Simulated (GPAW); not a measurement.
# SnSe2 (P-3m1) in GPAW: notebook

The runs below take SnSe2 through relaxation of cell and atoms, with PBEsol, PBEsol+D3, PBEsol+D3(BJ).

All numbers are computed with GPAW 26.7.0; they aren't measurements. Logs are shortened: lines on timing, memory, paths and dates and some standing lists are left out, and cuts for length are marked. The log counts tension as positive stress, the text compression.

## 1. The crystal as given

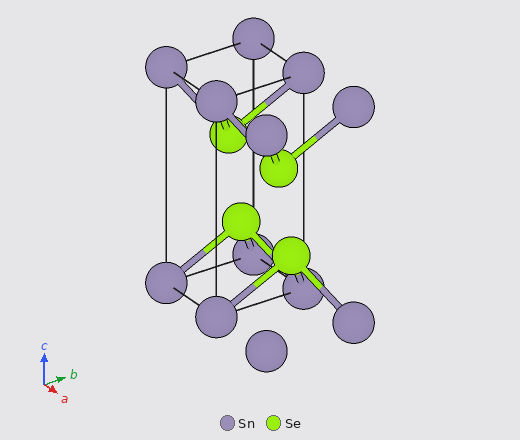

The structure, seen slightly off an axis (tin purple, selenium green).

## 2. Relaxation of cell and atoms, PBEsol

run.py reads:

```python
from ase import Atoms
from ase.filters import FrechetCellFilter
from ase.io import write
from ase.optimize import BFGS
from gpaw import GPAW, PW, setup_paths

setup_paths.insert(0, '.')

atoms = Atoms(['Sn', 'Se', 'Se'],
              cell=[[3.811, 0.0, 0.0],
                    [-1.9055, 3.3004228138, 0.0],
                    [0.0, 0.0, 6.136]],
              scaled_positions=[[0.0, 0.0, 0.0],
                                [0.6666666667, 0.3333333333, 0.751],
                                [0.3333333333, 0.6666666667, 0.249]],
              pbc=True)

calc = GPAW(mode=PW(600),
            xc='PBEsol',
            kpts={'size': (6, 6, 3), 'gamma': True},
            occupations={'name': 'fermi-dirac', 'width': 0.05},
            nbands=24,
            convergence={'density': 1e-05, 'forces': 0.0001},
            maxiter=150,
            txt='gpaw.txt')
atoms.calc = calc
opt = BFGS(FrechetCellFilter(atoms), trajectory='relax.traj', logfile='-')
done = opt.run(fmax=0.02, steps=60)
calc.write('gs.gpw')
write('result.traj', atoms)
print('Converged:', done)
print('Cell:', atoms.cell.cellpar().round(4))
print('Volume:', round(atoms.get_volume(), 4))
print(atoms.get_scaled_positions().round(5))
```

Potentials or basis: PAW data sets generated in the run's folder for this functional, pw.

Command:

```
$ gpaw-setup -f PBEsol Se Sn
$ OMP_NUM_THREADS=1 python run.py
```

gpaw.txt:

```text
__  _  _
 | _ |_)|_||  |
 |__||  | ||/\| - 26.7.0

Input parameters:
  mode=PW(ecut=600.0),
  convergence={'density': 1e-05, 'forces': 0.0001},
  kpts=MonkhorstPack(size=(6, 6, 3), gamma=True),
  maxiter=150,
  nbands=24,
  occupations=Occupations(name='fermi-dirac', width=0.05),
  xc=XC(name='PBEsol')

Diagonalizing LCAO Hamiltonian
Converting LCAO to pw mode

             Se

         Se

       Sn

Atoms  # Å, Bohr magnetons
|   | symbol |         x |        y |        z |    initial magnetic moments |
|---|--------|-----------|----------|----------|-----------------------------|
| 0 |     Sn |  0.000000 | 0.000000 | 0.000000 | ( 0.0000,  0.0000,  0.0000) |
| 1 |     Se |  1.905500 | 1.100141 | 4.608136 | ( 0.0000,  0.0000,  0.0000) |
| 2 |     Se | -0.000000 | 2.200282 | 1.527864 | ( 0.0000,  0.0000,  0.0000) |

Unit cell  # Å
| periodic |         x |        y |        z |  lengths |     angles |
|----------|-----------|----------|----------|----------|------------|
|      yes |  3.811000 | 0.000000 | 0.000000 | 3.811000 |  90.000000 |
|      yes | -1.905500 | 3.300423 | 0.000000 | 3.811000 |  90.000000 |
|      yes |  0.000000 | 0.000000 | 6.136000 | 6.136000 | 120.000000 |

Number of symmetries: 12
Symmetry operations  # r_c * U_cc + t_c -> r_c
|    | kind |            matrix            |
|----|------|------------------------------|
|  0 |  σ   |  1, 1, 0,  0,-1, 0,  0, 0, 1 |
|  1 |  S6  |  1, 1, 0, -1, 0, 0,  0, 0,-1 |
|  2 |  E   |  1, 0, 0,  0, 1, 0,  0, 0, 1 |
|  3 |  C2  |  1, 0, 0, -1,-1, 0,  0, 0,-1 |
|  4 |  C2  |  0, 1, 0,  1, 0, 0,  0, 0,-1 |
|  5 |  C3  |  0, 1, 0, -1,-1, 0,  0, 0, 1 |
|  6 |  S6  |  0,-1, 0,  1, 1, 0,  0, 0,-1 |
|  7 |  σ   |  0,-1, 0, -1, 0, 0,  0, 0, 1 |
|  8 |  σ   | -1, 0, 0,  1, 1, 0,  0, 0, 1 |
|  9 |  i   | -1, 0, 0,  0,-1, 0,  0, 0,-1 |
| 10 |  C3  | -1,-1, 0,  1, 0, 0,  0, 0, 1 |
| 11 |  C2  | -1,-1, 0,  0, 1, 0,  0, 0,-1 |
[... 216 lines left out ...]
         Se

       Sn

Atoms  # Å, Bohr magnetons
|   | symbol |         x |        y |        z |    initial magnetic moments |
|---|--------|-----------|----------|----------|-----------------------------|
| 0 |     Sn | -0.000000 | 0.000000 | 0.000000 | ( 0.0000,  0.0000,  0.0000) |
| 1 |     Se |  1.908059 | 1.101618 | 4.613058 | ( 0.0000,  0.0000,  0.0000) |
| 2 |     Se | -0.000000 | 2.203237 | 1.539872 | ( 0.0000,  0.0000,  0.0000) |

Unit cell  # Å
| periodic |         x |         y |         z |  lengths |     angles |
|----------|-----------|-----------|-----------|----------|------------|
|      yes |  3.816118 | -0.000000 | -0.000000 | 3.816118 |  90.000000 |
|      yes | -1.908059 |  3.304855 |  0.000000 | 3.816118 |  90.000000 |
|      yes | -0.000000 |  0.000000 |  6.152930 | 6.152930 | 120.000000 |
[... 213 lines left out ...]
Stress tensor  # eV/Ang^3
|         x |         y |         z |
|-----------|-----------|-----------|
| -0.007154 |  0.000000 |  0.000000 |
|  0.000000 | -0.007154 |  0.000000 |
|  0.000000 |  0.000000 | -0.016787 |

Forces  # eV/Ang
|        x |       y |        z |
|----------|---------|----------|
|  0.00000 | 0.00000 |  0.00000 |  # Sn   0
| -0.00000 | 0.00000 | -0.40271 |  # Se   1
|  0.00000 | 0.00000 |  0.40271 |  # Se   2

Interpolating wave functions to new cell

             Se

         Se

       Sn

Atoms  # Å, Bohr magnetons
|   | symbol |         x |        y |         z |    initial magnetic moments |
|---|--------|-----------|----------|-----------|-----------------------------|
| 0 |     Sn | -0.000000 | 0.000000 | -0.000000 | ( 0.0000,  0.0000,  0.0000) |
| 1 |     Se |  1.914386 | 1.105271 |  4.627118 | ( 0.0000,  0.0000,  0.0000) |
| 2 |     Se | -0.000000 | 2.210542 |  1.573758 | ( 0.0000,  0.0000,  0.0000) |

Unit cell  # Å
| periodic |         x |        y |         z |  lengths |     angles |
|----------|-----------|----------|-----------|----------|------------|
|      yes |  3.828772 | 0.000000 | -0.000000 | 3.828772 |  90.000000 |
|      yes | -1.914386 | 3.315814 | -0.000000 | 3.828772 |  90.000000 |
|      yes | -0.000000 | 0.000000 |  6.200876 | 6.200876 | 120.000000 |

Number of symmetries: 12
Symmetry operations  # r_c * U_cc + t_c -> r_c
|    | kind |            matrix            |
|----|------|------------------------------|
|  0 |  σ   |  1, 1, 0,  0,-1, 0,  0, 0, 1 |
|  1 |  S6  |  1, 1, 0, -1, 0, 0,  0, 0,-1 |
|  2 |  E   |  1, 0, 0,  0, 1, 0,  0, 0, 1 |
|  3 |  C2  |  1, 0, 0, -1,-1, 0,  0, 0,-1 |
|  4 |  C2  |  0, 1, 0,  1, 0, 0,  0, 0,-1 |
|  5 |  C3  |  0, 1, 0, -1,-1, 0,  0, 0, 1 |
|  6 |  S6  |  0,-1, 0,  1, 1, 0,  0, 0,-1 |
|  7 |  σ   |  0,-1, 0, -1, 0, 0,  0, 0, 1 |
|  8 |  σ   | -1, 0, 0,  1, 1, 0,  0, 0, 1 |
|  9 |  i   | -1, 0, 0,  0,-1, 0,  0, 0,-1 |
| 10 |  C3  | -1,-1, 0,  1, 0, 0,  0, 0, 1 |
| 11 |  C2  | -1,-1, 0,  0, 1, 0,  0, 0,-1 |
[... 134 lines left out ...]
SCF iterations
|iter     | |      energy | eigst |  dens |force |
|---------|-|-------------|-------|-------|------|
|iter:   1| |  -13.511844 | -1.22 |       |      |
|iter:   2| |  -13.407447 | -2.98 | -1.38 |      |
|iter:   3| |  -13.172827 | -2.32 | -1.45 |      |
|iter:   4| |  -13.170289 | -4.02 | -2.29 |      |
|iter:   5| |  -13.169898c| -4.65 | -2.61 |      |
|iter:   6| |  -13.169886c| -5.48 | -3.13 |      |
|iter:   7| |  -13.169888c| -6.78 | -3.93 |      |
|iter:   8| |  -13.169888c| -7.81c| -4.59 |      |
|iter:   9| |  -13.169888c| -8.14c| -5.28c|      |
|iter:  10| |  -13.169888c| -8.70c| -5.94c|-3.48 |
|iter:  11| |  -13.169888c| -9.21c| -6.51c|-4.51c|

Converged in 11 steps
Energy contributions relative to reference atoms: (reference = -300052.566556)

Energy contributions:
  Kinetic:          20.686951
  Coulomb:         -19.209343
  Zero:             -0.092048
  External:          0.000000
  Xc:              -14.555357
  Entropy:          -0.000184
  Spinorbit:         0.000000
  ----------------------------
  Free energy:     -13.169980
  Extrapolated:    -13.169888
[... 221 lines left out ...]
SCF iterations
|iter     | |      energy | eigst |  dens |force |
|---------|-|-------------|-------|-------|------|
|iter:   1| |  -13.171031 | -3.57 |       |      |
|iter:   2| |  -13.170729 | -5.52 | -2.65 |      |
|iter:   3| |  -13.170045c| -4.66 | -2.73 |      |
|iter:   4| |  -13.170041c| -6.68 | -3.58 |      |
|iter:   5| |  -13.170040c| -7.73c| -3.89 |      |
|iter:   6| |  -13.170040c| -7.47c| -4.34 |      |
|iter:   7| |  -13.170040c| -8.37c| -5.31c|      |
|iter:   8| |  -13.170040c| -8.70c| -5.77c|-3.69 |
|iter:   9| |  -13.170040c| -9.20c| -6.37c|-4.58c|

Converged in 9 steps
Energy contributions relative to reference atoms: (reference = -300052.566556)

Energy contributions:
  Kinetic:          20.564058
  Coulomb:         -19.108746
  Zero:             -0.091822
  External:          0.000000
  Xc:              -14.533435
  Entropy:          -0.000192
  Spinorbit:         0.000000
  ----------------------------
  Free energy:     -13.170136
  Extrapolated:    -13.170040
[... 28 lines left out ...]
Gap: 0.654 eV
Transition (v -> c):
  (s=0, k=3, n=12, [0.17, 0.00, 0.00]) -> (s=0, k=16, n=13, [0.50, 0.50, 0.33])
Direct/indirect transitions are different
Direct gap: 0.998 eV
Transition at: (s=0, k=0, n=12, [0.00, 0.00, 0.00])

Stress tensor  # eV/Ang^3
|        x |        y |         z |
|----------|----------|-----------|
| 0.002240 | 0.000000 |  0.000000 |
| 0.000000 | 0.002240 |  0.000000 |
| 0.000000 | 0.000000 | -0.000936 |

Forces  # eV/Ang
|        x |        y |        z |
|----------|----------|----------|
| -0.00000 |  0.00000 |  0.00000 |  # Sn   0
|  0.00000 | -0.00000 | -0.01393 |  # Se   1
| -0.00000 |  0.00000 |  0.01393 |  # Se   2
[... 9 lines left out ...]
Atoms  # Å, Bohr magnetons
|   | symbol |         x |        y |         z |    initial magnetic moments |
|---|--------|-----------|----------|-----------|-----------------------------|
| 0 |     Sn | -0.000000 | 0.000000 | -0.000000 | ( 0.0000,  0.0000,  0.0000) |
| 1 |     Se |  1.912181 | 1.103998 |  4.630696 | ( 0.0000,  0.0000,  0.0000) |
| 2 |     Se | -0.000000 | 2.207996 |  1.580193 | ( 0.0000,  0.0000,  0.0000) |

Unit cell  # Å
| periodic |         x |         y |        z |  lengths |     angles |
|----------|-----------|-----------|----------|----------|------------|
|      yes |  3.824362 | -0.000000 | 0.000000 | 3.824362 |  90.000000 |
|      yes | -1.912181 |  3.311995 | 0.000000 | 3.824362 |  90.000000 |
|      yes | -0.000000 |  0.000000 | 6.210889 | 6.210889 | 120.000000 |

Number of symmetries: 12
Symmetry operations  # r_c * U_cc + t_c -> r_c
|    | kind |            matrix            |
|----|------|------------------------------|
|  0 |  σ   |  1, 1, 0,  0,-1, 0,  0, 0, 1 |
|  1 |  S6  |  1, 1, 0, -1, 0, 0,  0, 0,-1 |
|  2 |  E   |  1, 0, 0,  0, 1, 0,  0, 0, 1 |
|  3 |  C2  |  1, 0, 0, -1,-1, 0,  0, 0,-1 |
|  4 |  C2  |  0, 1, 0,  1, 0, 0,  0, 0,-1 |
|  5 |  C3  |  0, 1, 0, -1,-1, 0,  0, 0, 1 |
|  6 |  S6  |  0,-1, 0,  1, 1, 0,  0, 0,-1 |
|  7 |  σ   |  0,-1, 0, -1, 0, 0,  0, 0, 1 |
|  8 |  σ   | -1, 0, 0,  1, 1, 0,  0, 0, 1 |
|  9 |  i   | -1, 0, 0,  0,-1, 0,  0, 0,-1 |
| 10 |  C3  | -1,-1, 0,  1, 0, 0,  0, 0, 1 |
| 11 |  C2  | -1,-1, 0,  0, 1, 0,  0, 0,-1 |
[... 218 lines left out ...]
Atoms  # Å, Bohr magnetons
|   | symbol |         x |        y |         z |    initial magnetic moments |
|---|--------|-----------|----------|-----------|-----------------------------|
| 0 |     Sn | -0.000000 | 0.000000 | -0.000000 | ( 0.0000,  0.0000,  0.0000) |
| 1 |     Se |  1.909646 | 1.102535 |  4.632759 | ( 0.0000,  0.0000,  0.0000) |
| 2 |     Se | -0.000000 | 2.205069 |  1.582754 | ( 0.0000,  0.0000,  0.0000) |

Unit cell  # Å
| periodic |         x |        y |        z |  lengths |     angles |
|----------|-----------|----------|----------|----------|------------|
|      yes |  3.819292 | 0.000000 | 0.000000 | 3.819292 |  90.000000 |
|      yes | -1.909646 | 3.307604 | 0.000000 | 3.819292 |  90.000000 |
|      yes | -0.000000 | 0.000000 | 6.215513 | 6.215513 | 120.000000 |

Number of symmetries: 12
Symmetry operations  # r_c * U_cc + t_c -> r_c
|    | kind |            matrix            |
|----|------|------------------------------|
|  0 |  σ   |  1, 1, 0,  0,-1, 0,  0, 0, 1 |
|  1 |  S6  |  1, 1, 0, -1, 0, 0,  0, 0,-1 |
|  2 |  E   |  1, 0, 0,  0, 1, 0,  0, 0, 1 |
|  3 |  C2  |  1, 0, 0, -1,-1, 0,  0, 0,-1 |
|  4 |  C2  |  0, 1, 0,  1, 0, 0,  0, 0,-1 |
|  5 |  C3  |  0, 1, 0, -1,-1, 0,  0, 0, 1 |
|  6 |  S6  |  0,-1, 0,  1, 1, 0,  0, 0,-1 |
|  7 |  σ   |  0,-1, 0, -1, 0, 0,  0, 0, 1 |
|  8 |  σ   | -1, 0, 0,  1, 1, 0,  0, 0, 1 |
|  9 |  i   | -1, 0, 0,  0,-1, 0,  0, 0,-1 |
| 10 |  C3  | -1,-1, 0,  1, 0, 0,  0, 0, 1 |
| 11 |  C2  | -1,-1, 0,  0, 1, 0,  0, 0,-1 |
[... 443 lines left out ...]
Stress tensor  # eV/Ang^3
|        x |         y |         z |
|----------|-----------|-----------|
| 0.000198 |  0.000000 |  0.000000 |
| 0.000000 |  0.000198 | -0.000000 |
| 0.000000 | -0.000000 | -0.000018 |

Forces  # eV/Ang
|        x |       y |        z |
|----------|---------|----------|
|  0.00000 | 0.00000 |  0.00000 |  # Sn   0
|  0.00000 | 0.00000 |  0.01560 |  # Se   1
| -0.00000 | 0.00000 | -0.01560 |  # Se   2

# Writing to gs.gpw (mode='')
```

Run time: 53 s. Hardware: 1 thread of AMD EPYC 9R45 (Zen 5), shared host; peak memory 0.26 GiB.

Results:

```yaml
Free_energy: -13.1708 eV
Relaxed_volume: 26.13 Å³/atom
Relaxed_cell: a = 3.816 Å, b = 3.816 Å, c = 6.217 Å, α = 90.00°, β = 90.00°, γ = 120.00°
Space_group_after_relaxing: P-3m1 (No. 164)
Energy_gained_by_relaxing: 10.1 meV/atom
Ionic_steps: 7
Pressure_after_relaxing: 0.0 GPa
Largest_force_after_relaxing: 0.016 eV/Å
Band_gap_on_the_k_mesh: 0.62 eV, indirect (least direct gap 1.07 eV)
```

Forces on the atoms (eV/Å):
```
Sn   0.000  0.000  0.000
Se   0.000  0.000  0.016
Se   0.000  0.000 -0.016
```

The path:
```tsv
step	energy change (eV)	largest force (eV/Å)	pressure (GPa)	volume (Å³)
1	0.0000	0.5440	2.37	77.18
2	-0.0135	0.4027	1.66	77.60
3	-0.0296	0.0309	-0.14	78.72
4	-0.0298	0.0139	-0.19	78.74
5	-0.0301	0.0163	-0.22	78.67
6	-0.0304	0.0253	-0.14	78.52
7	-0.0304	0.0156	-0.02	78.38
```

Final structure:
```xyz
3
Lattice="3.8157 0.0000 0.0000 -1.9078 3.3045 0.0000 0.0000 0.0000 6.2166" Properties=species:S:1:pos:R:3 pbc="T T T"
Sn    0.0000    0.0000    0.0000
Se    1.9078    1.1015    4.6337
Se    0.0000    2.2030    1.5829
```

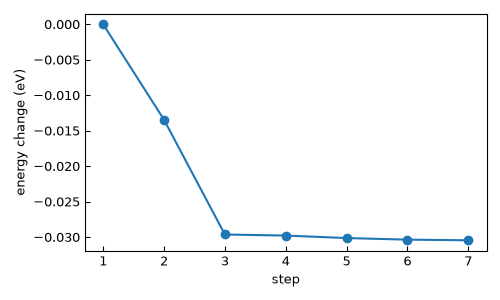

Energy along the run.

Caveat: the real-space grid changes only in steps as the cell moves; spin-orbit coupling is left out, which moves the levels of the heavy elements; an odd mesh through Γ misses points on the zone boundary, where band edges often lie; this functional lacks dispersion, which binds the layers, so pressure and spacing across them come out too large. As with any semilocal functional, this PBEsol gap is likely too small.

(Continued in part 2 of 2.)
